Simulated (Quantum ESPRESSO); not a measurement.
# Carriers in MgS, part 4 of 6

Aim: where do the bands of MgS have their extrema, how heavy are electrons and holes, and what Seebeck coefficient follows?

Quantum ESPRESSO 7.5; DFT LDA, scalar-relativistic, plane waves, GBRV ultrasoft pseudopotentials.

So far, gap on the ground-state mesh (eV): step 2 (a first look on a coarse mesh) 3.15; step 3 (relaxing cell and atoms, occupations fixed, SCF threshold …) 3.35. The relaxed cell has a = 3.984, c = 6.356 Å (conventional setting).

### 5. Band mesh and path

Transport needs the bands over the whole zone. They are solved at fixed density on 18×18×10 points, with empty bands.

nscf.in reads:

```
 &control
  verbosity = 'high'
    calculation='nscf',
    prefix='x',
    outdir='./tmp',
    pseudo_dir='./pseudo',
 /
 &system
  nbnd = 26
    ibrav=0,
    nat=4,
    ntyp=2,
    ecutwfc=45.0,
    ecutrho=270.0,
    occupations='fixed',
 /
 &electrons
  diago_full_acc = .true.
  diago_thr_init = 1.0d-9
    conv_thr=1.0d-12,
    mixing_beta=0.7,
    electron_maxstep=100,
 /
ATOMIC_SPECIES
 Mg     24.3050  Mg.upf
 S      32.0600  S.upf
CELL_PARAMETERS angstrom
     3.984064570    0.000000000    0.000000000
    -1.992032285    3.450301127    0.000000000
     0.000000000    0.000000000    6.356290860
ATOMIC_POSITIONS crystal
 Mg     0.666666667   0.333333333   0.496539184
 Mg     0.333333333   0.666666667   0.996539184
 S      0.333333333   0.666666667   0.378459815
 S      0.666666667   0.333333333   0.878459816
K_POINTS automatic
 18 18 10 0 0 0
```

Command:

```bash
$ OMP_NUM_THREADS=1 mpirun -n 4 pw.x -nk 4 -in nscf.in > nscf.out
```

The program printed:

```text
[banner, memory and clock lines left out]
Program PWSCF v.7.5

     Atomic positions and unit cell read from directory:
     ./tmp/x.save/

     Message from routine setup:
     using ibrav=0 with symmetry is DISCOURAGED, use correct ibrav instead

     G-vector sticks info

     bravais-lattice index     =            0
     lattice parameter (alat)  =       7.5288  a.u.
     unit-cell volume          =     589.6356 (a.u.)^3
     number of atoms/cell      =            4
     number of atomic types    =            2
     number of electrons       =        32.00
     number of Kohn-Sham states=           26
     kinetic-energy cutoff     =      45.0000  Ry
     charge density cutoff     =     270.0000  Ry
     Exchange-correlation=  SLA  PZ   NOGX NOGC
                           (   1   1   0   0   0   0   0)

     celldm(1)=   7.528791  celldm(2)=   0.000000  celldm(3)=   0.000000
     celldm(4)=   0.000000  celldm(5)=   0.000000  celldm(6)=   0.000000

     crystal axes: (cart. coord. in units of alat)
               a(1) = (   1.000000   0.000000   0.000000 )
               a(2) = (  -0.500000   0.866025   0.000000 )
               a(3) = (   0.000000   0.000000   1.595429 )

     reciprocal axes: (cart. coord. in units 2 pi/alat)
               b(1) = (  1.000000  0.577350 -0.000000 )
               b(2) = (  0.000000  1.154701  0.000000 )
               b(3) = (  0.000000 -0.000000  0.626791 )

     PseudoPot. # 1 for Mg read from file:
     ./pseudo/Mg.upf
     Pseudo is Ultrasoft, Zval = 10.0
     Using radial grid of  821 points,  7 beta functions with:
                l(1) =   0
                l(2) =   0
                l(3) =   0
                l(4) =   1
                l(5) =   1
                l(6) =   2
                l(7) =   2
     Q(r) pseudized with  8 coefficients,  rinner =    1.200   1.200   1.200
                                                       1.200   1.200

     PseudoPot. # 2 for S  read from file:
     ./pseudo/S.upf
     Pseudo is Ultrasoft + core correction, Zval =  6.0
     Using radial grid of  907 points,  6 beta functions with:
                l(1) =   0
                l(2) =   0
                l(3) =   1
                l(4) =   1
                l(5) =   2
                l(6) =   2
     Q(r) pseudized with  8 coefficients,  rinner =    1.300   1.300   1.300
                                                       1.300   1.300

     atomic species   valence    mass     pseudopotential
     Mg               10.00    24.30500     Mg( 1.00)
     S                 6.00    32.06000     S ( 1.00)

     12 Sym. Ops. (no inversion) found ( 6 have fractional translation)

   Cartesian axes

     site n.     atom                  positions (alat units)
         1        Mg     tau(   1) = (   0.5000000   0.2886751   0.7921929  )
         2        Mg     tau(   2) = (  -0.0000000   0.5773503   1.5899072  )
         3        S      tau(   3) = (  -0.0000000   0.5773503   0.6038056  )
         4        S      tau(   4) = (   0.5000000   0.2886751   1.4015200  )

   Crystallographic axes

     site n.     atom                  positions (cryst. coord.)
         1        Mg     tau(   1) = (  0.6666667  0.3333333  0.4965392  )
         2        Mg     tau(   2) = (  0.3333333  0.6666667  0.9965392  )
         3        S      tau(   3) = (  0.3333333  0.6666667  0.3784598  )
         4        S      tau(   4) = (  0.6666667  0.3333333  0.8784598  )

     number of k points=   222
                       cart. coord. in units 2pi/alat
        k(    1) = (   0.0000000   0.0000000   0.0000000), wk =   0.0006173
        k(    2) = (   0.0000000   0.0000000   0.0626791), wk =   0.0012346
        k(    3) = (   0.0000000   0.0000000   0.1253582), wk =   0.0012346
        k(    4) = (   0.0000000   0.0000000   0.1880372), wk =   0.0012346
        k(    5) = (   0.0000000   0.0000000   0.2507163), wk =   0.0012346
        k(    6) = (   0.0000000   0.0000000  -0.3133954), wk =   0.0006173
        [...]

                       cryst. coord.
        k(    1) = (   0.0000000   0.0000000   0.0000000), wk =   0.0006173
        k(    2) = (   0.0000000   0.0000000   0.1000000), wk =   0.0012346
        k(    3) = (   0.0000000   0.0000000   0.2000000), wk =   0.0012346
        k(    4) = (   0.0000000   0.0000000   0.3000000), wk =   0.0012346
        k(    5) = (   0.0000000   0.0000000   0.4000000), wk =   0.0012346
        k(    6) = (   0.0000000   0.0000000  -0.5000000), wk =   0.0006173
        [...]

     Dense  grid:    44151 G-vectors     FFT dimensions: (  40,  40,  64)

     Smooth grid:    24045 G-vectors     FFT dimensions: (  36,  36,  54)

     Dynamical RAM for                 wfc:       1.19 MB

     Dynamical RAM for     wfc (w. buffer):       1.19 MB

     Dynamical RAM for           str. fact:       1.35 MB

     Dynamical RAM for           local pot:       0.00 MB

     Dynamical RAM for          nlocal pot:       3.39 MB

     Dynamical RAM for                qrad:       3.52 MB

     Dynamical RAM for          rho,v,vnew:       4.36 MB

     Dynamical RAM for           G-vectors:       2.71 MB

     Dynamical RAM for          h,s,v(r/c):       0.12 MB

     Dynamical RAM for          <psi|beta>:       0.03 MB

     Dynamical RAM for                 psi:       2.39 MB

     Dynamical RAM for                hpsi:       2.39 MB

     Dynamical RAM for                spsi:       2.39 MB

     Dynamical RAM for      wfcinit/wfcrot:       2.40 MB

     Dynamical RAM for           addusdens:      35.37 MB

     The potential is recalculated from file :
     ./tmp/x.save/charge-density

     Starting wfcs are   18 randomized atomic wfcs +    8 random wfcs

     Band Structure Calculation
     Davidson diagonalization with overlap

     Computing kpt #:     1  of    56 on this pool

     Computing kpt #:     2  of    56 on this pool

     Computing kpt #:     3  of    56 on this pool

     Computing kpt #:     4  of    56 on this pool

     Computing kpt #:     5  of    56 on this pool

     Computing kpt #:     6  of    56 on this pool

     Computing kpt #:     7  of    56 on this pool

     Computing kpt #:     8  of    56 on this pool

     Computing kpt #:     9  of    56 on this pool

     Computing kpt #:    10  of    56 on this pool

     Computing kpt #:    11  of    56 on this pool

     Computing kpt #:    12  of    56 on this pool

     Computing kpt #:    13  of    56 on this pool

     Computing kpt #:    14  of    56 on this pool

     Computing kpt #:    15  of    56 on this pool

     Computing kpt #:    16  of    56 on this pool

[...]
Computing kpt #:    49  of    56 on this pool

     Computing kpt #:    50  of    56 on this pool

     Computing kpt #:    51  of    56 on this pool

     Computing kpt #:    52  of    56 on this pool

     Computing kpt #:    53  of    56 on this pool

     Computing kpt #:    54  of    56 on this pool

     Computing kpt #:    55  of    56 on this pool

     Computing kpt #:    56  of    56 on this pool

     ethr =  1.00E-09,  avg # of iterations = 41.1

     End of band structure calculation

          k = 0.0000 0.0000 0.0000 (  2941 PWs)   bands (ev):

   -69.8542 -69.8540 -37.2977 -37.2942 -37.2929 -37.2929 -37.2922 -37.2922
    -8.2787  -7.4652  -0.1944   2.6467   2.6467   3.0877   3.0877   3.2325
     6.5810   7.7964  10.5917  10.5917  11.3455  11.6515  11.6515  12.3298
    12.4076  12.4076

          k = 0.0000 0.0000 0.0627 (  2971 PWs)   bands (ev):

   -69.8542 -69.8541 -37.2976 -37.2943 -37.2929 -37.2929 -37.2923 -37.2923
    -8.2618  -7.4891  -0.1309   2.6567   2.6567   3.0762   3.0762   3.0843
     6.7253   7.8238  10.5762  10.5762  11.2639  11.5726  11.5726  12.2057
    12.5215  12.5215

          k = 0.0000 0.0000 0.1254 (  2978 PWs)   bands (ev):

   -69.8542 -69.8541 -37.2974 -37.2946 -37.2928 -37.2928 -37.2923 -37.2923
    -8.2121  -7.5571   0.0548   2.6862   2.6862   2.7082   3.0428   3.0428
     7.0817   7.8998  10.5515  10.5515  11.0603  11.3775  11.3775  11.8835
    12.8383  12.8383

          k = 0.0000 0.0000 0.1880 (  2954 PWs)   bands (ev):

   -69.8541 -69.8541 -37.2970 -37.2950 -37.2927 -37.2927 -37.2924 -37.2924
    -8.1327  -7.6588   0.3503   2.2204   2.7326   2.7326   2.9916   2.9916
     7.5076   8.0029  10.5562  10.5562  10.8336  11.1406  11.1406  11.4658
    13.3091  13.3091

     [... levels at further points cut ...]
          k = 0.3333 0.5774-0.3134 (  3024 PWs)   bands (ev):

   -69.8540 -69.8540 -37.2964 -37.2964 -37.2940 -37.2940 -37.2939 -37.2939
    -7.3273  -7.3273   0.2747   0.2747   1.0991   1.0991   2.6867   2.6867
     8.8814   8.8814   9.4472   9.4472  11.6430  11.6430  12.4031  12.4031
    13.9309  13.9309

     highest occupied, lowest unoccupied level (ev):     3.2325    6.5810

     XML data file, pseudopotentials, collected wavefunctions
```

Wall time 71 s (4 MPI ranks of Arm Neoverse V1, shared host); peak memory 0.09 GiB; 4.7 min of CPU time.

This step gave:

```
gap on the band mesh : 3.349 eV
```

### 6. Bands along a path

Eigenvalues along a path through the zone show the dispersion between the points of the mesh.

A path through the symmetry points, for the eye.

bands.in, as its differences from nscf.in of step 5:

```diff
@@ -2,3 +2,3 @@
   verbosity = 'high'
-    calculation='nscf',
+    calculation='bands',
     prefix='x',
@@ -35,3 +35,12 @@
  S      0.666666667   0.333333333   0.878459816
-K_POINTS automatic
- 18 18 10 0 0 0
+K_POINTS crystal
+ 75
+   0.000000000  0.000000000  0.000000000 1
+   0.062500000  0.000000000  0.000000000 1
+   0.125000000  0.000000000  0.000000000 1
+   0.187500000  0.000000000  0.000000000 1
+   0.250000000  0.000000000  0.000000000 1
+   0.312500000  0.000000000  0.000000000 1
+   0.375000000  0.000000000  0.000000000 1
+   0.437500000  0.000000000  0.000000000 1
+      [... 67 more points cut here ...]
```

Command:

```bash
$ OMP_NUM_THREADS=1 mpirun -n 4 pw.x -nk 4 -in bands.in > bands.out
```

The program printed:

```text
[banner, memory and clock lines left out]
Program PWSCF v.7.5

     Atomic positions and unit cell read from directory:
     ./tmp/x.save/

     Message from routine setup:
     using ibrav=0 with symmetry is DISCOURAGED, use correct ibrav instead

     G-vector sticks info

     bravais-lattice index     =            0
     lattice parameter (alat)  =       7.5288  a.u.
     unit-cell volume          =     589.6356 (a.u.)^3
     number of atoms/cell      =            4
     number of atomic types    =            2
     number of electrons       =        32.00
     number of Kohn-Sham states=           26
     kinetic-energy cutoff     =      45.0000  Ry
     charge density cutoff     =     270.0000  Ry
     Exchange-correlation=  SLA  PZ   NOGX NOGC
                           (   1   1   0   0   0   0   0)

     celldm(1)=   7.528791  celldm(2)=   0.000000  celldm(3)=   0.000000
     celldm(4)=   0.000000  celldm(5)=   0.000000  celldm(6)=   0.000000

     crystal axes: (cart. coord. in units of alat)
               a(1) = (   1.000000   0.000000   0.000000 )
               a(2) = (  -0.500000   0.866025   0.000000 )
               a(3) = (   0.000000   0.000000   1.595429 )

     reciprocal axes: (cart. coord. in units 2 pi/alat)
               b(1) = (  1.000000  0.577350 -0.000000 )
               b(2) = (  0.000000  1.154701  0.000000 )
               b(3) = (  0.000000 -0.000000  0.626791 )

     PseudoPot. # 1 for Mg read from file:
     ./pseudo/Mg.upf
     Pseudo is Ultrasoft, Zval = 10.0
     Using radial grid of  821 points,  7 beta functions with:
                l(1) =   0
                l(2) =   0
                l(3) =   0
                l(4) =   1
                l(5) =   1
                l(6) =   2
                l(7) =   2
     Q(r) pseudized with  8 coefficients,  rinner =    1.200   1.200   1.200
                                                       1.200   1.200

     PseudoPot. # 2 for S  read from file:
     ./pseudo/S.upf
     Pseudo is Ultrasoft + core correction, Zval =  6.0
     Using radial grid of  907 points,  6 beta functions with:
                l(1) =   0
                l(2) =   0
                l(3) =   1
                l(4) =   1
                l(5) =   2
                l(6) =   2
     Q(r) pseudized with  8 coefficients,  rinner =    1.300   1.300   1.300
                                                       1.300   1.300

     atomic species   valence    mass     pseudopotential
     Mg               10.00    24.30500     Mg( 1.00)
     S                 6.00    32.06000     S ( 1.00)

     12 Sym. Ops. (no inversion) found ( 6 have fractional translation)

   Cartesian axes

     site n.     atom                  positions (alat units)
         1        Mg     tau(   1) = (   0.5000000   0.2886751   0.7921929  )
         2        Mg     tau(   2) = (  -0.0000000   0.5773503   1.5899072  )
         3        S      tau(   3) = (  -0.0000000   0.5773503   0.6038056  )
         4        S      tau(   4) = (   0.5000000   0.2886751   1.4015200  )

   Crystallographic axes

     site n.     atom                  positions (cryst. coord.)
         1        Mg     tau(   1) = (  0.6666667  0.3333333  0.4965392  )
         2        Mg     tau(   2) = (  0.3333333  0.6666667  0.9965392  )
         3        S      tau(   3) = (  0.3333333  0.6666667  0.3784598  )
         4        S      tau(   4) = (  0.6666667  0.3333333  0.8784598  )

     number of k points=    75
                       cart. coord. in units 2pi/alat
        k(    1) = (   0.0000000   0.0000000   0.0000000), wk =   0.0266667
        k(    2) = (   0.0625000   0.0360844   0.0000000), wk =   0.0266667
        k(    3) = (   0.1250000   0.0721688   0.0000000), wk =   0.0266667
        k(    4) = (   0.1875000   0.1082532   0.0000000), wk =   0.0266667
        k(    5) = (   0.2500000   0.1443376   0.0000000), wk =   0.0266667
        k(    6) = (   0.3125000   0.1804220   0.0000000), wk =   0.0266667
        [...]

                       cryst. coord.
        k(    1) = (   0.0000000   0.0000000   0.0000000), wk =   0.0266667
        k(    2) = (   0.0625000   0.0000000   0.0000000), wk =   0.0266667
        k(    3) = (   0.1250000   0.0000000   0.0000000), wk =   0.0266667
        k(    4) = (   0.1875000   0.0000000   0.0000000), wk =   0.0266667
        k(    5) = (   0.2500000   0.0000000   0.0000000), wk =   0.0266667
        k(    6) = (   0.3125000   0.0000000   0.0000000), wk =   0.0266667
        [...]

     Dense  grid:    44151 G-vectors     FFT dimensions: (  40,  40,  64)

     Smooth grid:    24045 G-vectors     FFT dimensions: (  36,  36,  54)

     Dynamical RAM for                 wfc:       1.19 MB

     Dynamical RAM for     wfc (w. buffer):       1.19 MB

     Dynamical RAM for           str. fact:       1.35 MB

     Dynamical RAM for           local pot:       0.00 MB

     Dynamical RAM for          nlocal pot:       3.39 MB

     Dynamical RAM for                qrad:       3.52 MB

     Dynamical RAM for          rho,v,vnew:       4.36 MB

     Dynamical RAM for           G-vectors:       2.71 MB

     Dynamical RAM for          h,s,v(r/c):       0.12 MB

     Dynamical RAM for          <psi|beta>:       0.03 MB

     Dynamical RAM for                 psi:       2.39 MB

     Dynamical RAM for                hpsi:       2.39 MB

     Dynamical RAM for                spsi:       2.39 MB

     Dynamical RAM for      wfcinit/wfcrot:       2.40 MB

     Dynamical RAM for           addusdens:      35.37 MB

     The potential is recalculated from file :
     ./tmp/x.save/charge-density

     Starting wfcs are   18 randomized atomic wfcs +    8 random wfcs

     Band Structure Calculation
     Davidson diagonalization with overlap

     Computing kpt #:     1  of    19 on this pool

     Computing kpt #:     2  of    19 on this pool

     Computing kpt #:     3  of    19 on this pool

     Computing kpt #:     4  of    19 on this pool

     Computing kpt #:     5  of    19 on this pool

     Computing kpt #:     6  of    19 on this pool

     Computing kpt #:     7  of    19 on this pool

     Computing kpt #:     8  of    19 on this pool

     Computing kpt #:     9  of    19 on this pool

     Computing kpt #:    10  of    19 on this pool

     Computing kpt #:    11  of    19 on this pool

     Computing kpt #:    12  of    19 on this pool

     Computing kpt #:    13  of    19 on this pool

     Computing kpt #:    14  of    19 on this pool

     Computing kpt #:    15  of    19 on this pool

     Computing kpt #:    16  of    19 on this pool

     Computing kpt #:    17  of    19 on this pool

     Computing kpt #:    18  of    19 on this pool

     Computing kpt #:    19  of    19 on this pool

     ethr =  1.00E-09,  avg # of iterations = 46.6

     End of band structure calculation

          k = 0.0000 0.0000 0.0000 (  2941 PWs)   bands (ev):

   -69.8542 -69.8540 -37.2977 -37.2942 -37.2929 -37.2929 -37.2922 -37.2922
    -8.2787  -7.4652  -0.1944   2.6467   2.6467   3.0877   3.0877   3.2325
     6.5810   7.7964  10.5917  10.5917  11.3455  11.6515  11.6515  12.3298
    12.4076  12.4076

          k = 0.0625 0.0361 0.0000 (  2964 PWs)   bands (ev):

   -69.8542 -69.8540 -37.2977 -37.2943 -37.2930 -37.2929 -37.2923 -37.2923
    -8.2572  -7.4542  -0.1621   2.5071   2.6093   2.9297   3.0797   3.2168
     6.7646   7.9524  10.4382  10.6840  11.4175  11.4960  11.7437  12.0502
    12.2894  12.3093

          k = 0.1250 0.0722 0.0000 (  2980 PWs)   bands (ev):

   -69.8542 -69.8540 -37.2976 -37.2943 -37.2932 -37.2930 -37.2926 -37.2923
    -8.1944  -7.4232  -0.0664   2.1407   2.5109   2.5512   3.0518   3.1665
     7.2111   8.3284  10.1429  10.9416  10.9802  11.5463  11.6550  11.8983
    12.1640  12.2062

          k = 0.1875 0.1083 0.0000 (  2988 PWs)   bands (ev):

   -69.8541 -69.8540 -37.2974 -37.2944 -37.2936 -37.2931 -37.2930 -37.2924
    -8.0954  -7.3780   0.0881   1.6585   2.0951   2.3793   3.0016   3.0768
     7.7336   8.6309  10.0509  10.3142  11.2118  11.2124  11.8331  11.8582
    12.2321  12.5676

     [... levels at further points cut ...]
          k = 0.3333 0.5774 0.0000 (  2994 PWs)   bands (ev):

   -69.8540 -69.8540 -37.2958 -37.2958 -37.2944 -37.2944 -37.2944 -37.2935
    -7.3357  -7.3357   0.5875   0.8223   0.8223   1.7917   1.7948   1.7948
     7.8094  10.1154  10.5357  10.5357  11.1473  11.1473  12.5771  13.5171
    13.5171  14.6151

     XML data file, pseudopotentials, collected wavefunctions
```

Wall time 27 s (4 MPI ranks); peak memory 0.09 GiB; 1.8 min of CPU time.

The electronic bands at the labelled points (eV, zero at the Fermi or highest occupied level of the dense run; v1 is the highest filled band, c1 the lowest empty one):

```csv
point,v4,v3,v2,v1,c1,c2,c3,c4
Γ,-0.59,-0.14,-0.14,0.00,3.35,4.56,7.36,7.36
M,-2.00,-1.30,-1.01,-0.48,4.51,5.02,5.70,7.34
K,-2.41,-1.44,-1.44,-1.44,4.58,6.88,7.30,7.30
Γ,-0.59,-0.14,-0.14,0.00,3.35,4.56,7.36,7.36
A,-0.37,-0.37,-0.37,-0.37,4.84,4.84,7.50,7.50
L,-0.93,-0.93,-0.85,-0.85,4.45,4.45,6.15,6.15
H,-2.13,-2.13,-0.55,-0.55,5.65,5.65,6.21,6.21
A,-0.37,-0.37,-0.37,-0.37,4.84,4.84,7.50,7.50
jump to L,-0.93,-0.93,-0.85,-0.85,4.45,4.45,6.15,6.15
M,-2.00,-1.30,-1.01,-0.48,4.51,5.02,5.70,7.34
jump to H,-2.13,-2.13,-0.55,-0.55,5.65,5.65,6.21,6.21
K,-2.41,-1.44,-1.44,-1.44,4.58,6.88,7.30,7.30
```

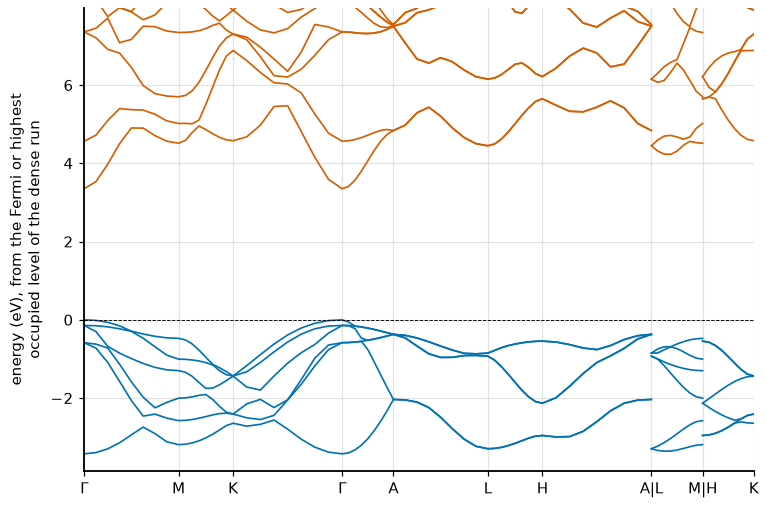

Electronic bands along the path; lines of filled and empty bands in two colours.

On this path the gap is direct, 3.35 eV, with the valence top at Γ and the conduction bottom at Γ.

[end of part 4 of 6]

[Launcher and loader lines and one remark on files are left out of these logs.]

[Logs are printed without paths, hosts, clocks, repeated set-up lines and the standing remarks that a program may print on its own settings, such as how far it seeks lower states.]

[Hosts, paths, dates, database ids (printed as entryN), source tags and the programs' standing remarks are cut or masked in the printed files.]
